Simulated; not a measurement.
# GeF− (triplet): PBE, BLYP, r2SCAN, PBE0, B3LYP, BHLYP, wB97M-V over vertical spin and charge gaps, aug-cc-pVDZ

Aim: run GeF− (triplet) with these functionals over vertical spin and charge gaps, and hold them against the top wave-function level at the same points.

Method: aug-cc-pVDZ, all electrons in the functionals; program: unnamed code, Gaussian basis.

The runs, in order: PBE, BLYP, r2SCAN, PBE0, B3LYP, BHLYP, wB97M-V, at charge -1, triplet; charge -1, singlet; charge -1, quintet; charge 0, doublet; charge 0, quartet (not every functional at every point).

19 further runs of the same task are left out: 4 for a known fault of the program, 4 that didn't finish, 11 set aside as unsound or not needed.

## (1) The system

The geometry is a PBE0/def2-TZVPD stationary point (not a proven minimum). No spin-orbit coupling is included. The filled d shell of Ge may be among the frozen orbitals whatever the setting's name suggests; the logs give the count.

2 atoms, charge -1, spin multiplicity 3.

Atoms are counted from 1 here; the program's logs count them from 0.

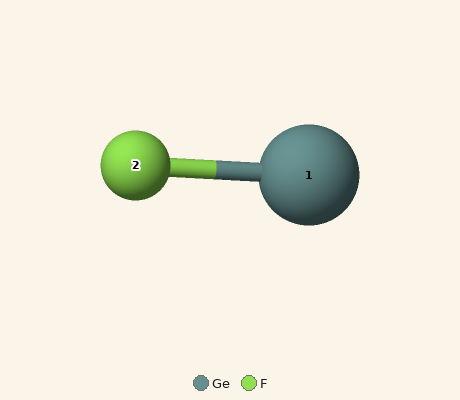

The structure; germanium teal, fluorine green; atoms are numbered from 1 in the order of the file.

No dispersion term is added; wB97M-V holds VV10 nonlocal correlation. B3LYP takes the VWN-RPA correlation.

The geometry shown and the zero of energy belong to the point charge -1, triplet. The yardstick, UCCSDT(Q), and other wave-function levels (R restricted, U unrestricted, valence and pair active spaces) come from earlier runs.

## (2) PBE, charge -1, triplet

File in.yaml:

```yaml
crystal:
  periodic: [false, false, false]
  atoms:
    - {symbol: Ge, position_ang: [0.000000, 0.000000, 0.000000]}
    - {symbol: F, position_ang: [0.000000, 0.000000, 1.862700]}
basis:
  gaussian: {orbitals: aug-cc-pVDZ}
total_charge: -1
magnetization: {spin_polarized: true, initial_magnetization: 2}
hamiltonian: {xc: {name: PBE}}
output: {orbitals: {seedname: orbitals}}
```

Run with:

```sh
dft run in.yaml --threads 1 --pin off --events-out ev --progress --plain --max-ram 2393MiB
```

Log, shortened:

```text
Functional definition: PBE
  name "PBE"
  cite "Perdew, Burke & Ernzerhof, Phys. Rev. Lett. 77, 3865 (1996) doi:10.1103/PhysRevLett.77.3865"
  parent pbe
[...]
619 factors; their error is unknown
[...]
mean field -59224.48415984 eV, -2176.4596490770 hartree, gradient 4.0e-5 eV, S^2 2.002544; 0 other end points of the search recorded, 0 dependent functions left out
reference -59224.48420041 eV, -2176.4596505678 hartree; 22, 20 occupied and 37, 39 virtual orbitals, 619 factors
Total energy: -59224.48420041 eV, -2176.4596505678 hartree
```

It took 0.99 s on 1 thread of Intel Xeon Platinum 8488C, shared host.

From the report: ⟨S²⟩ of the determinant 2.003 (pure triplet: 2.00).

## (3) PBE, charge -1, singlet

Changes to in.yaml since step 2:

```diff
@@ -8,3 +8,3 @@
 total_charge: -1
-magnetization: {spin_polarized: true, initial_magnetization: 2}
+magnetization: {spin_polarized: true, initial_magnetization: 0}
 hamiltonian: {xc: {name: PBE}}
```

The command is unchanged.

Log, shortened:

```text
Functional definition: PBE
  name "PBE"
  cite "Perdew, Burke & Ernzerhof, Phys. Rev. Lett. 77, 3865 (1996) doi:10.1103/PhysRevLett.77.3865"
  parent pbe
[...]
619 factors; their error is unknown
[...]
mean field -59224.25172426 eV, -2176.4511072269 hartree, gradient 2.1e-5 eV, S^2 1.005208; 8 other end points of the search recorded, 0 dependent functions left out
reference -59224.25175999 eV, -2176.4511085402 hartree; 21, 21 occupied and 38, 38 virtual orbitals, 619 factors
Total energy: -59224.25175999 eV, -2176.4511085402 hartree
```

It took 6.5 s on 1 thread of Intel Xeon Platinum 8488C, shared host.

From the report: ⟨S²⟩ of the determinant 1.005 (pure singlet: 0.00). The determinant is far from a pure spin state, so its energy mixes those of several spin states (harmless only where they are near-degenerate, as at dissociation).

From charge -1, triplet: +22.4 kJ/mol.

## (4) PBE, charge -1, quintet

Changes to in.yaml since step 3:

```diff
@@ -8,3 +8,3 @@
 total_charge: -1
-magnetization: {spin_polarized: true, initial_magnetization: 0}
+magnetization: {spin_polarized: true, initial_magnetization: 4}
 hamiltonian: {xc: {name: PBE}}
```

The command is unchanged.

Log, shortened:

```text
Functional definition: PBE
  name "PBE"
  cite "Perdew, Burke & Ernzerhof, Phys. Rev. Lett. 77, 3865 (1996) doi:10.1103/PhysRevLett.77.3865"
  parent pbe
[...]
619 factors; their error is unknown
[...]
mean field -59219.08311087 eV, -2176.2611641882 hartree, gradient 5.0e-5 eV, S^2 6.001642; 4 other end points of the search recorded, 0 dependent functions left out
reference -59219.08314369 eV, -2176.2611653943 hartree; 23, 19 occupied and 36, 40 virtual orbitals, 619 factors
Total energy: -59219.08314369 eV, -2176.2611653943 hartree
```

Wall time 2.5 s (1 thread of Intel Xeon Platinum 8488C, shared host).

From the report: ⟨S²⟩ of the determinant 6.002 (pure quintet: 6.00).

From charge -1, triplet: +521.1 kJ/mol.

## (5) PBE, charge 0, doublet

Changes to in.yaml since step 4:

```diff
@@ -7,4 +7,3 @@
   gaussian: {orbitals: aug-cc-pVDZ}
-total_charge: -1
-magnetization: {spin_polarized: true, initial_magnetization: 4}
+magnetization: {spin_polarized: true, initial_magnetization: 1}
 hamiltonian: {xc: {name: PBE}}
```

The command is unchanged.

Log, shortened:

```text
Functional definition: PBE
  name "PBE"
  cite "Perdew, Burke & Ernzerhof, Phys. Rev. Lett. 77, 3865 (1996) doi:10.1103/PhysRevLett.77.3865"
  parent pbe
[...]
619 factors; their error is unknown
[...]
mean field -59223.28792035 eV, -2176.4156880864 hartree, gradient 4.3e-5 eV, S^2 0.752425; 1 other end points of the search recorded, 0 dependent functions left out
reference -59223.28797791 eV, -2176.4156902019 hartree; 21, 20 occupied and 38, 39 virtual orbitals, 619 factors
Total energy: -59223.28797791 eV, -2176.4156902019 hartree
```

Wall time 1.2 s (1 thread of Intel Xeon Platinum 8488C, shared host).

From the report: ⟨S²⟩ of the determinant 0.752 (pure doublet: 0.75).

From charge -1, triplet: +115.4 kJ/mol.

## (6) PBE, charge 0, quartet

Changes to in.yaml since step 5:

```diff
@@ -7,3 +7,3 @@
   gaussian: {orbitals: aug-cc-pVDZ}
-magnetization: {spin_polarized: true, initial_magnetization: 1}
+magnetization: {spin_polarized: true, initial_magnetization: 3}
 hamiltonian: {xc: {name: PBE}}
```

Launched as before.

Log, shortened:

```text
Functional definition: PBE
  name "PBE"
  cite "Perdew, Burke & Ernzerhof, Phys. Rev. Lett. 77, 3865 (1996) doi:10.1103/PhysRevLett.77.3865"
  parent pbe
[...]
619 factors; their error is unknown
[...]
mean field -59219.11141958 eV, -2176.2622045141 hartree, gradient 1.1e-5 eV, S^2 3.751836; 3 other end points of the search recorded, 0 dependent functions left out
reference -59219.11148298 eV, -2176.2622068440 hartree; 22, 19 occupied and 37, 40 virtual orbitals, 619 factors
Total energy: -59219.11148298 eV, -2176.2622068440 hartree
```

It took 1.7 s on 1 thread of Intel Xeon Platinum 8488C, shared host.

From the report: ⟨S²⟩ of the determinant 3.752 (pure quartet: 3.75).

From charge -1, triplet: +518.4 kJ/mol.

## (7) BLYP, charge -1, triplet

File in.yaml:

```yaml
crystal:
  periodic: [false, false, false]
  atoms:
    - {symbol: Ge, position_ang: [0.000000, 0.000000, 0.000000]}
    - {symbol: F, position_ang: [0.000000, 0.000000, 1.862700]}
basis:
  gaussian: {orbitals: aug-cc-pVDZ}
total_charge: -1
magnetization: {spin_polarized: true, initial_magnetization: 2}
hamiltonian: {xc: {name: BLYP}}
```

Launched as before.

Log, shortened:

```text
Functional definition: BLYP
  name "BLYP"
  cite "Becke, Phys. Rev. A 38, 3098 (1988) doi:10.1103/PhysRevA.38.3098"
  cite "Lee, Yang & Parr, Phys. Rev. B 37, 785 (1988) doi:10.1103/PhysRevB.37.785"
[...]
619 factors; their error is unknown
[...]
mean field -59237.06127291 eV, -2176.9218494572 hartree, gradient 1.3e-5 eV, S^2 2.001766; 3 other end points of the search recorded, 0 dependent functions left out
reference -59237.06150142 eV, -2176.9218578547 hartree; 22, 20 occupied and 37, 39 virtual orbitals, 619 factors
Total energy: -59237.06150142 eV, -2176.9218578547 hartree
```

Run time: 2 s. Hardware: 1 thread of Intel Xeon Platinum 8488C, shared host.

From the report: ⟨S²⟩ of the determinant 2.002 (pure triplet: 2.00).

## (8) BLYP, charge 0, doublet

Changes to in.yaml since step 7:

```diff
@@ -7,4 +7,3 @@
   gaussian: {orbitals: aug-cc-pVDZ}
-total_charge: -1
-magnetization: {spin_polarized: true, initial_magnetization: 2}
+magnetization: {spin_polarized: true, initial_magnetization: 1}
 hamiltonian: {xc: {name: BLYP}}
```

Launched as before.

Log, shortened:

```text
Functional definition: BLYP
  name "BLYP"
  cite "Becke, Phys. Rev. A 38, 3098 (1988) doi:10.1103/PhysRevA.38.3098"
  cite "Lee, Yang & Parr, Phys. Rev. B 37, 785 (1988) doi:10.1103/PhysRevB.37.785"
[...]
619 factors; their error is unknown
[...]
mean field -59236.04268018 eV, -2176.8844168648 hartree, gradient 3.4e-5 eV, S^2 0.751642; 1 other end points of the search recorded, 0 dependent functions left out
reference -59236.04296902 eV, -2176.8844274796 hartree; 21, 20 occupied and 38, 39 virtual orbitals, 619 factors
Total energy: -59236.04296902 eV, -2176.8844274796 hartree
```

Run time: 1.4 s. Hardware: 1 thread of Intel Xeon Platinum 8488C, shared host.

From the report: ⟨S²⟩ of the determinant 0.752 (pure doublet: 0.75).

From charge -1, triplet: +98.3 kJ/mol.

## (9) r2SCAN, charge -1, triplet

Changes to in.yaml since step 8:

```diff
@@ -7,3 +7,4 @@
   gaussian: {orbitals: aug-cc-pVDZ}
-magnetization: {spin_polarized: true, initial_magnetization: 1}
-hamiltonian: {xc: {name: BLYP}}
+total_charge: -1
+magnetization: {spin_polarized: true, initial_magnetization: 2}
+hamiltonian: {xc: {name: r2SCAN}}
```

Same command.

Log, shortened:

```text
Functional definition: r2SCAN
  name "r2SCAN"
  cite "Furness, Kaplan, Ning, Perdew & Sun, J. Phys. Chem. Lett. 11, 8208 (2020) doi:10.1021/acs.jpclett.0c02405"
  cite "Furness, Kaplan, Ning, Perdew & Sun, J. Phys. Chem. Lett. 11, 9248 (2020) doi:10.1021/acs.jpclett.0c03077"
  parent r2scan
[...]
619 factors; their error is unknown
[...]
mean field -59234.05087799 eV, -2176.8112194844 hartree, gradient 3.1e-5 eV, S^2 2.007647; 0 other end points of the search recorded, 0 dependent functions left out
reference -59234.05091590 eV, -2176.8112208776 hartree; 22, 20 occupied and 37, 39 virtual orbitals, 619 factors
Total energy: -59234.05091590 eV, -2176.8112208776 hartree
```

It took 1.9 s on 1 thread of Intel Xeon Platinum 8488C, shared host.

From the report: ⟨S²⟩ of the determinant 2.008 (pure triplet: 2.00).

## (10) r2SCAN, charge -1, singlet

Changes to in.yaml since step 9:

```diff
@@ -8,3 +8,4 @@
 total_charge: -1
-magnetization: {spin_polarized: true, initial_magnetization: 2}
+magnetization: {spin_polarized: true, initial_magnetization: 0}
 hamiltonian: {xc: {name: r2SCAN}}
+output: {forces: true}
```

Same command.

Log, shortened:

```text
Functional definition: r2SCAN
  name "r2SCAN"
  cite "Furness, Kaplan, Ning, Perdew & Sun, J. Phys. Chem. Lett. 11, 8208 (2020) doi:10.1021/acs.jpclett.0c02405"
  cite "Furness, Kaplan, Ning, Perdew & Sun, J. Phys. Chem. Lett. 11, 9248 (2020) doi:10.1021/acs.jpclett.0c03077"
  parent r2scan
[...]
619 factors; their error is unknown
[...]
mean field -59233.84064262 eV, -2176.8034934770 hartree, gradient 5.5e-5 eV, S^2 1.013042; 8 other end points of the search recorded, 0 dependent functions left out
[...]
reference -59233.84069663 eV, -2176.8034954620 hartree; 21, 21 occupied and 38, 38 virtual orbitals, 619 factors
Total energy: -59233.84069663 eV, -2176.8034954620 hartree
Atom 0 at     0.000000     0.000000     0.000000 Å, force    -0.000000    -0.000000    -0.030577 eV/Å
Atom 1 at     0.000000     0.000000     1.862700 Å, force     0.000000    -0.000000     0.030577 eV/Å
Dipole moment:    -0.000000    -0.000000    -0.022060 e Å
```

It took 13 s on 1 thread of Intel Xeon Platinum 8488C, shared host.

From the report: ⟨S²⟩ of the determinant 1.013 (pure singlet: 0.00). The determinant is far from a pure spin state, so its energy mixes those of several spin states (harmless only where they are near-degenerate, as at dissociation).

From charge -1, triplet: +20.3 kJ/mol.

## (11) r2SCAN, charge -1, quintet

Changes to in.yaml since step 10:

```diff
@@ -8,4 +8,3 @@
 total_charge: -1
-magnetization: {spin_polarized: true, initial_magnetization: 0}
+magnetization: {spin_polarized: true, initial_magnetization: 4}
 hamiltonian: {xc: {name: r2SCAN}}
-output: {forces: true}
```

The command is unchanged.

Log, shortened:

```text
Functional definition: r2SCAN
  name "r2SCAN"
  cite "Furness, Kaplan, Ning, Perdew & Sun, J. Phys. Chem. Lett. 11, 8208 (2020) doi:10.1021/acs.jpclett.0c02405"
  cite "Furness, Kaplan, Ning, Perdew & Sun, J. Phys. Chem. Lett. 11, 9248 (2020) doi:10.1021/acs.jpclett.0c03077"
  parent r2scan
[...]
619 factors; their error is unknown
[...]
mean field -59228.79173507 eV, -2176.6179495468 hartree, gradient 2.4e-5 eV, S^2 6.003808; 0 other end points of the search recorded, 0 dependent functions left out
reference -59228.79176610 eV, -2176.6179506873 hartree; 23, 19 occupied and 36, 40 virtual orbitals, 619 factors
Total energy: -59228.79176610 eV, -2176.6179506873 hartree
```

It took 2.4 s on 1 thread of Intel Xeon Platinum 8488C, shared host.

From the report: ⟨S²⟩ of the determinant 6.004 (pure quintet: 6.00).

From charge -1, triplet: +507.4 kJ/mol.

## (12) r2SCAN, charge 0, doublet

Changes to in.yaml since step 11:

```diff
@@ -7,4 +7,4 @@
   gaussian: {orbitals: aug-cc-pVDZ}
-total_charge: -1
-magnetization: {spin_polarized: true, initial_magnetization: 4}
+magnetization: {spin_polarized: true, initial_magnetization: 1}
 hamiltonian: {xc: {name: r2SCAN}}
+output: {forces: true}
```

Launched as before.

Log, shortened:

```text
Functional definition: r2SCAN
  name "r2SCAN"
  cite "Furness, Kaplan, Ning, Perdew & Sun, J. Phys. Chem. Lett. 11, 8208 (2020) doi:10.1021/acs.jpclett.0c02405"
  cite "Furness, Kaplan, Ning, Perdew & Sun, J. Phys. Chem. Lett. 11, 9248 (2020) doi:10.1021/acs.jpclett.0c03077"
  parent r2scan
[...]
619 factors; their error is unknown
[...]
mean field -59232.73528763 eV, -2176.7628724306 hartree, gradient 7.1e-5 eV, S^2 0.756029; 1 other end points of the search recorded, 0 dependent functions left out
[...]
reference -59232.73531348 eV, -2176.7628733804 hartree; 21, 20 occupied and 38, 39 virtual orbitals, 619 factors
Total energy: -59232.73531348 eV, -2176.7628733804 hartree
Atom 0 at     0.000000     0.000000     0.000000 Å, force    -0.000000    -0.000000     1.588447 eV/Å
Atom 1 at     0.000000     0.000000     1.862700 Å, force     0.000000    -0.000000    -1.588447 eV/Å
Dipole moment:    -0.000000    -0.000000    -0.485767 e Å
```

Wall time 3.1 s (1 thread of Intel Xeon Platinum 8488C, shared host).

From the report: ⟨S²⟩ of the determinant 0.756 (pure doublet: 0.75).

From charge -1, triplet: +126.9 kJ/mol.

## (13) r2SCAN, charge 0, quartet

Changes to in.yaml since step 12:

```diff
@@ -7,3 +7,3 @@
   gaussian: {orbitals: aug-cc-pVDZ}
-magnetization: {spin_polarized: true, initial_magnetization: 1}
+magnetization: {spin_polarized: true, initial_magnetization: 3}
 hamiltonian: {xc: {name: r2SCAN}}
```

Launched as before.

Log, shortened:

```text
Functional definition: r2SCAN
  name "r2SCAN"
  cite "Furness, Kaplan, Ning, Perdew & Sun, J. Phys. Chem. Lett. 11, 8208 (2020) doi:10.1021/acs.jpclett.0c02405"
  cite "Furness, Kaplan, Ning, Perdew & Sun, J. Phys. Chem. Lett. 11, 9248 (2020) doi:10.1021/acs.jpclett.0c03077"
  parent r2scan
[...]
619 factors; their error is unknown
[...]
mean field -59228.86498506 eV, -2176.6206414344 hartree, gradient 3.4e-5 eV, S^2 3.754163; 0 other end points of the search recorded, 0 dependent functions left out
[...]
reference -59228.86500813 eV, -2176.6206422820 hartree; 22, 19 occupied and 37, 40 virtual orbitals, 619 factors
Total energy: -59228.86500813 eV, -2176.6206422820 hartree
Atom 0 at     0.000000     0.000000     0.000000 Å, force    -0.000000    -0.000000     1.271786 eV/Å
Atom 1 at     0.000000     0.000000     1.862700 Å, force     0.000000     0.000000    -1.271786 eV/Å
Dipole moment:    -0.000000    -0.000000    -0.384837 e Å
```

Wall time 2 s (1 thread of Intel Xeon Platinum 8488C, shared host).

From the report: ⟨S²⟩ of the determinant 3.754 (pure quartet: 3.75).

From charge -1, triplet: +500.4 kJ/mol.

## (14) PBE0, charge -1, triplet

File in.yaml:

```yaml
crystal:
  periodic: [false, false, false]
  atoms:
    - {symbol: Ge, position_ang: [0.000000, 0.000000, 0.000000]}
    - {symbol: F, position_ang: [0.000000, 0.000000, 1.862700]}
basis:
  gaussian: {orbitals: aug-cc-pVDZ}
total_charge: -1
magnetization: {spin_polarized: true, initial_magnetization: 2}
hamiltonian: {xc: {name: PBE0}}
output: {orbitals: {seedname: orbitals}}
```

Launched as before.

Log, shortened:

```text
Functional definition: PBE0
  name "PBE0"
  cite "Adamo & Barone, J. Chem. Phys. 110, 6158 (1999) doi:10.1063/1.478522"
  cite "Perdew, Burke & Ernzerhof, Phys. Rev. Lett. 77, 3865 (1996) doi:10.1103/PhysRevLett.77.3865"
  parent pbe
[...]
619 factors; integrals over basis functions are off by at most 7.0e-4 eV
[...]
mean field -59225.77160987 eV, -2176.5069619929 hartree, gradient 2.0e-5 eV, S^2 2.004368; 0 other end points of the search recorded, 0 dependent functions left out
reference -59225.77164093 eV, -2176.5069631342 hartree; 22, 20 occupied and 37, 39 virtual orbitals, 619 factors
Total energy: -59225.77164093 eV, -2176.5069631342 hartree
```

Wall time 1.5 s (1 thread of Intel Xeon Platinum 8488C, shared host).

From the report: ⟨S²⟩ of the determinant 2.004 (pure triplet: 2.00).

Orbitals, density, ELF and potential are computed afterwards from the orbital file.

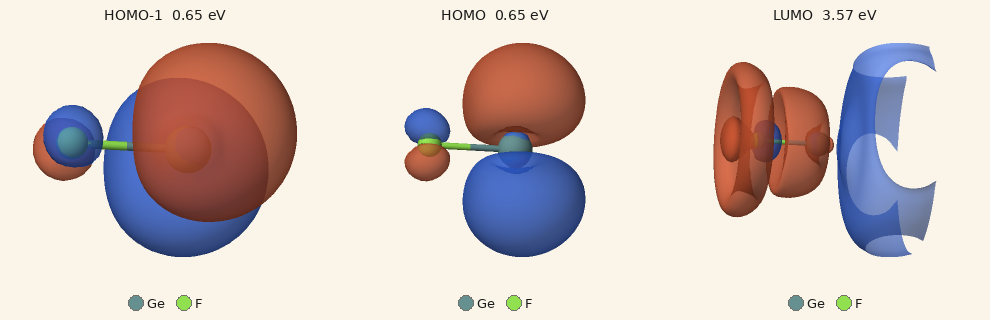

Frontier orbitals at PBE0/aug-cc-pVDZ (alpha spin); each surface holds 70 % of the orbital's density, blue and red mark the sign. The LUMO is diffuse and is cut off by the edge of the grid.

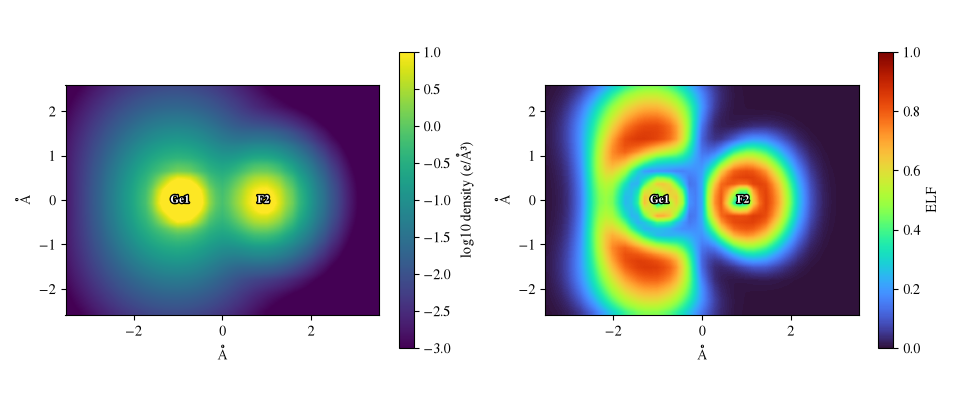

Density (left) and ELF (right) in a plane through or near 2 of the atoms.

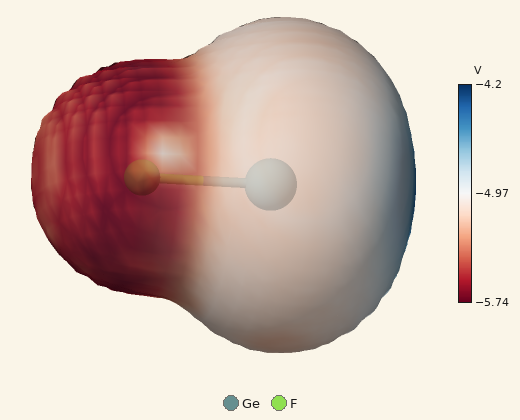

The potential that a unit positive charge feels on the 0.002 e/bohr³ surface, from -5.74 V near F2 to -4.20 V near Ge1.

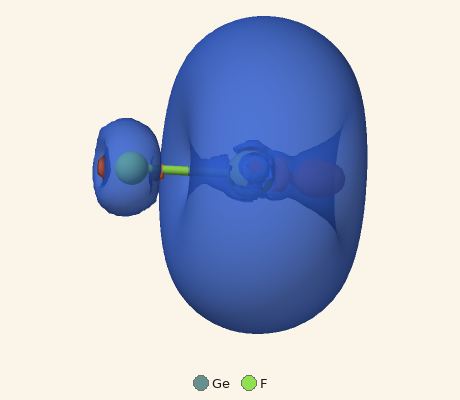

Spin density at ±0.01 e/Å³ (alpha excess blue, beta excess red).

## (15) PBE0, charge -1, singlet

Changes to in.yaml since step 14:

```diff
@@ -8,4 +8,4 @@
 total_charge: -1
-magnetization: {spin_polarized: true, initial_magnetization: 2}
+magnetization: {spin_polarized: true, initial_magnetization: 0}
 hamiltonian: {xc: {name: PBE0}}
-output: {orbitals: {seedname: orbitals}}
+output: {forces: true, orbitals: {seedname: orbitals}}
```

Launched as before.

Log, shortened:

```text
Functional definition: PBE0
  name "PBE0"
  cite "Adamo & Barone, J. Chem. Phys. 110, 6158 (1999) doi:10.1063/1.478522"
  cite "Perdew, Burke & Ernzerhof, Phys. Rev. Lett. 77, 3865 (1996) doi:10.1103/PhysRevLett.77.3865"
  parent pbe
[...]
619 factors; integrals over basis functions are off by at most 7.0e-4 eV
[...]
mean field -59225.52645168 eV, -2176.4979525956 hartree, gradient 7.2e-6 eV, S^2 1.009049; 5 other end points of the search recorded, 0 dependent functions left out
[...]
reference -59225.52647934 eV, -2176.4979536121 hartree; 21, 21 occupied and 38, 38 virtual orbitals, 619 factors
Total energy: -59225.52647934 eV, -2176.4979536121 hartree
Atom 0 at     0.000000     0.000000     0.000000 Å, force    -0.000000    -0.000000    -0.047912 eV/Å
Atom 1 at     0.000000     0.000000     1.862700 Å, force     0.000000     0.000000     0.047912 eV/Å
Dipole moment:    -0.000000    -0.000000    -0.050982 e Å
```

It took 6 s on 1 thread of Intel Xeon Platinum 8488C, shared host.

From the report: ⟨S²⟩ of the determinant 1.009 (pure singlet: 0.00). The determinant is far from a pure spin state, so its energy mixes those of several spin states (harmless only where they are near-degenerate, as at dissociation).

From charge -1, triplet: +23.7 kJ/mol.

## (16) PBE0, charge -1, quintet

Changes to in.yaml since step 15:

```diff
@@ -8,4 +8,4 @@
 total_charge: -1
-magnetization: {spin_polarized: true, initial_magnetization: 0}
+magnetization: {spin_polarized: true, initial_magnetization: 4}
 hamiltonian: {xc: {name: PBE0}}
-output: {forces: true, orbitals: {seedname: orbitals}}
+output: {orbitals: {seedname: orbitals}}
```

Launched as before.

Log, shortened:

```text
Functional definition: PBE0
  name "PBE0"
  cite "Adamo & Barone, J. Chem. Phys. 110, 6158 (1999) doi:10.1063/1.478522"
  cite "Perdew, Burke & Ernzerhof, Phys. Rev. Lett. 77, 3865 (1996) doi:10.1103/PhysRevLett.77.3865"
  parent pbe
[...]
619 factors; integrals over basis functions are off by at most 7.0e-4 eV
[...]
mean field -59220.40219821 eV, -2176.3096397539 hartree, gradient 8.0e-5 eV, S^2 6.003567; 4 other end points of the search recorded, 0 dependent functions left out
reference -59220.40222365 eV, -2176.3096406887 hartree; 23, 19 occupied and 36, 40 virtual orbitals, 619 factors
Total energy: -59220.40222365 eV, -2176.3096406887 hartree
```

Run time: 3.1 s. Hardware: 1 thread of Intel Xeon Platinum 8488C, shared host.

From the report: ⟨S²⟩ of the determinant 6.004 (pure quintet: 6.00).

From charge -1, triplet: +518.1 kJ/mol.

## (17) PBE0, charge 0, doublet

File in.yaml:

```yaml
crystal:
  periodic: [false, false, false]
  atoms:
    - {symbol: Ge, position_ang: [0.000000, 0.000000, 0.000000]}
    - {symbol: F, position_ang: [0.000000, 0.000000, 1.862700]}
basis:
  gaussian: {orbitals: aug-cc-pVDZ}
magnetization: {spin_polarized: true, initial_magnetization: 1}
hamiltonian: {xc: {name: PBE0}}
output: {forces: true, orbitals: {seedname: orbitals}}
```

Same command.

Log, shortened:

```text
Functional definition: PBE0
  name "PBE0"
  cite "Adamo & Barone, J. Chem. Phys. 110, 6158 (1999) doi:10.1063/1.478522"
  cite "Perdew, Burke & Ernzerhof, Phys. Rev. Lett. 77, 3865 (1996) doi:10.1103/PhysRevLett.77.3865"
  parent pbe
[...]
619 factors; integrals over basis functions are off by at most 7.0e-4 eV
[...]
mean field -59224.52524355 eV, -2176.4611588754 hartree, gradient 7.1e-5 eV, S^2 0.753894; 0 other end points of the search recorded, 0 dependent functions left out
[...]
reference -59224.52528568 eV, -2176.4611604236 hartree; 21, 20 occupied and 38, 39 virtual orbitals, 619 factors
Total energy: -59224.52528568 eV, -2176.4611604236 hartree
Atom 0 at     0.000000     0.000000     0.000000 Å, force     0.000000     0.000000     1.586153 eV/Å
Atom 1 at     0.000000     0.000000     1.862700 Å, force    -0.000000    -0.000000    -1.586153 eV/Å
Dipole moment:    -0.000000    -0.000000    -0.522044 e Å
```

Wall time 1.8 s (1 thread of Intel Xeon Platinum 8488C, shared host).

From the report: ⟨S²⟩ of the determinant 0.754 (pure doublet: 0.75).

From charge -1, triplet: +120.3 kJ/mol.

(Continued in part 2 of 3.)
